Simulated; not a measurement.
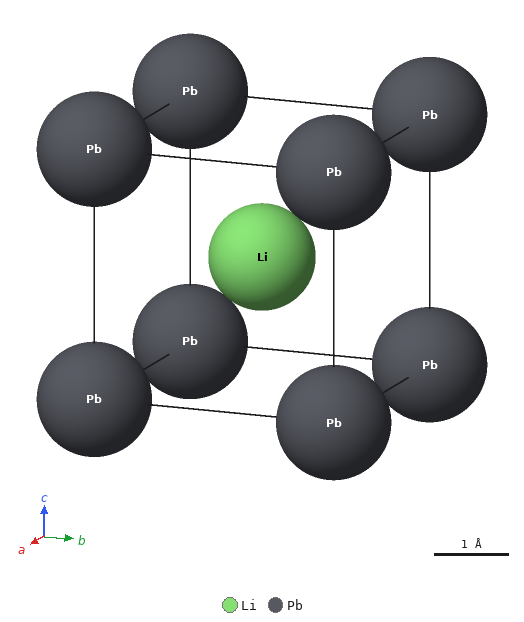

**Figure 1.** The input geometry (spheres-only view of the cell of the calculation, seen slightly off an axis). An atom can appear more than once, as a periodic image.

# Run report: LiPb, single-point calculation

The run: single-point calculation of LiPb (Pm-3m, 2 atoms in the cell). Method and program: DFT, r2SCAN, plane waves, PAW, no spin polarisation.

The structure derives from an entry of the Crystallography Open Database.

Input file:
```yaml
crystal:
  lattice:
    - [3.5220001976, 0.0, 0.0]
    - [0.0, 3.5220001976, 0.0]
    - [0.0, 0.0, 3.5220001976]
  atoms:
    - { symbol: Li, position: [0.5, 0.5, 0.5] }
    - { symbol: Pb, position: [0.0, 0.0, 0.0] }
basis:
  ecutwfc: 500
  ecutrho_ratio: 4
kpoints:
  mp_grid: { grid: [10, 10, 10] }
hamiltonian:
  xc: r2scan
scf:
  occupations: { method: gaussian, width: 0.05 }
  lower_state_search: light
output:
  forces: true
  stress: true
```

Hardware: 4 threads of Arm Neoverse V1, 112 GiB of memory available, shared host.

Launched with:
```bash
dft run input.yaml --threads 4 --pin off --max-ram 9216MiB --backend cpu --events-out ev --progress --plain --runs-dir out
```

The program's output:
```
Engine: dft, aarch64-unknown-linux-gnu
Pseudopotentials: kind: paw
Pseudopotential: Li, paw, valence charge 3, recommended cutoff 500 eV (meta_gga), Li.paw
Pseudopotential: Pb, paw, valence charge 14, recommended cutoff 500 eV (meta_gga), Pb.paw
Functional definition: r2SCAN
  parameter k0 = 0.174
  parameter k1 = 0.065
  parameter a1 = 4.9479
  exchange = r2scan_x(k0 = k0, k1 = k1, a1 = a1)
  correlation = r2scan_c
Crystal: 2 atoms, lattice volume = 43.689 Å³
Basis set: ecut = 500 eV, 1141 PW (Γ), exchange–correlation on 108×108×108 points (64 copies of the dense FFT grid, shifted against one another)
Bands: 13, of which v1, the nominal top of the filled ones, is band 9 counted from 1 (8 counted from 0)
Symmetry: 48 space group operations
Space group: Pm-3m (ITA 221), of the structure as read, at distance tolerance 3.5e-5 Å
k-points: 56 of 1000
Non-local potential: Li, projectors of the file, l = 0: 3, l = 1: 2, l = 2: 1
Non-local potential: Pb, projectors of the file, l = 0: 2, l = 1: 2, l = 2: 2, l = 3: 2
PAW form: soft (Blöchl's): semilocal exchange-correlation on the pseudo side does not see the compensation charge
PAW frozen core: Pb, regenerated for the run's functional (the file was generated under x = pbe(κ = 0.804, μ = 0.2195149727645171), c = pbe(β = 0.06672455060314922))
PAW one-centre angular grid: Li, 302 points (default); XC on 327 of its mesh's 2665 points in the sphere
PAW one-centre angular grid: Pb, 590 points (default); XC on 160 Gauss nodes
Initial density: superposition of atomic densities (neutral atoms: chi_scale 0, normalization atom), corrected by the library's trained network
Initial wavefunctions: pseudopotential atomic-orbital guess
Functional: x = r2scan, c = r2scan; τ floored in thin density (d = 2e-4 eV/Å³)
SCF iter   1: F=—  HF=-12126.614603 eV  |F-HF|=—  |Δ(HF+E_count)|=         —  Δρ=6.27e-3  dr2=1.29e-2  dr2_τ=3.24e-3  ethr=1.77e-3  ⟨swp⟩=6.1  Hψ=4382  notcnv=0
preconditioner: auto → none  [metal: Δε(μ)=0.039 eV  Ē_g=18.940 eV  σ=0.050 eV  W_gap=0.42  n_scr=6 (ndim 8)  ℏωp=21.8 eV  f_vac=0.000  D(μ)=0.52/eV (n_scr^D=0)  sad-step TF]
SCF iter   2: F=—  HF=-12126.633881 eV  |F-HF|=—  |Δ(HF+E_count)|=   1.93e-2  Δρ=3.26e-3  dr2=4.89e-3  dr2_τ=7.73e-5  ethr=7.59e-5  ⟨swp⟩=2.0  Hψ=1877  notcnv=0  defer=28
SCF iter   3: F=—  HF=-12126.634255 eV  |F-HF|=—  |Δ(HF+E_count)|=   3.75e-4  Δρ=3.98e-4  dr2=6.72e-5  dr2_τ=1.07e-5  ethr=2.88e-5  ⟨swp⟩=2.1  Hψ=1326  notcnv=0  defer=28
SCF iter   4: F=—  HF=-12126.634306 eV  |F-HF|=—  |Δ(HF+E_count)|=   5.13e-5  Δρ=1.20e-4  dr2=8.85e-6  dr2_τ=2.06e-7  ethr=3.95e-7  ⟨swp⟩=2.9  Hψ=1178  notcnv=0  defer=28
SCF iter   5: F=—  HF=-12126.634318 eV  |F-HF|=—  |Δ(HF+E_count)|=   1.17e-5  Δρ=2.18e-5  dr2=2.96e-7  dr2_τ=8.37e-9  ethr=5.20e-8  ⟨swp⟩=2.5  Hψ=1005  notcnv=0  defer=28
SCF iter   6: F=-12126.634319 eV  HF=-12126.634319 eV  |F-HF|=1.96e-8  |Δ(HF+E_count)|=   9.43e-7  Δρ=7.88e-6  dr2=2.59e-8  dr2_τ=3.64e-10  ethr=5.88e-10  ⟨swp⟩=4.9  Hψ=2461  notcnv=0
SCF 1 converged in 6 iterations: F = -12126.634319 eV  dr2 = 2.59e-8
  greatest PAW one-centre occupation: 0.999 electrons in one spin orbital (limit 2), on the Li atom at site 0 (counted from 0), in its partial waves of l = 0
SCF converged after 6 iterations
Free energy (F): -12126.634319 eV
Harris-Foulkes:  -12126.634319 eV  (|F-HF|=1.96e-8)
Internal energy: -12126.633657 eV  (E = F + TS)
E sigma→0 (E₀):  -12126.633988 eV
Entropy (-TS):   -0.000662 eV (-0.331 meV/atom)
Fermi energy:    8.376688 eV
--- Per-component energies (eV) ---
  E_band       = -151.921028
  E_kinetic    = 311.901431
  E_local      = -1238.283925  (includes V_loc(G=0)·N_el)
  E_nonlocal   = 316.972642
  E_hartree    = 484.345571
  E_xc         = -218.088329
  E_vxc        = -160.026708  (∫ρ·V_xc dr)
  E_paw        = -10457.715451  (= ΣΔE_a)
  E_vpaw       = -363.116983  (= ΣTr[D̂ρ^β])
  E_aug_tail   = -0.000080  (compensation charges beyond the density's cutoff)
  E_vtau       = 11.947155  (kinetic-family band-sum trace: ∫τ·v_τ [+ j·A + Jᵃ·Aᵃ] dr)
  E_ewald      = -1326.731019
  E_core_change = 0.965502  (= ΣΔE_core)
  E_smearing   = -0.000662  (= −TS)
  E_closure    = -0.000000  (closes the sum)
  Σ components = -12126.634319   (vs F -12126.634319, Δ=0.00e0)
--- Forces (eV/Å), atoms counted from 1 ---
  atom   1  Li     0.00000000     0.00000000    -0.00000000
  atom   2  Pb     0.00000000     0.00000000     0.00000000
  max |Σ_I F_I| component: 8.50e-30 eV/Å
--- Stress (GPa, compression-positive) ---
        0.494951      -0.000000       0.000000
       -0.000000       0.494951       0.000000
        0.000000       0.000000       0.494951
  P = ⅓ Tr σ = 0.4950 GPa (4.950 kbar)
```

Summary:

| quantity | value |
| --- | --- |
| outcome | converged |
| space group (tolerance 0.01 Å) | Pm-3m (221) |
| electrons treated | 17 |
| free energy | −12126.6343 eV |
| Fermi energy | 8.377 eV |
| pressure | 0.49 GPa |
| largest force (length of the vector) | under 0.001 eV/Å |
| wall time | 1.6 s (CPU time 5.5 s) |
| peak memory | 0.41 GiB |

Notes:

Settings chosen away from the usual ones: scf.lower_state_search = "light". Spin–orbit coupling is left out, which matters for Pb.
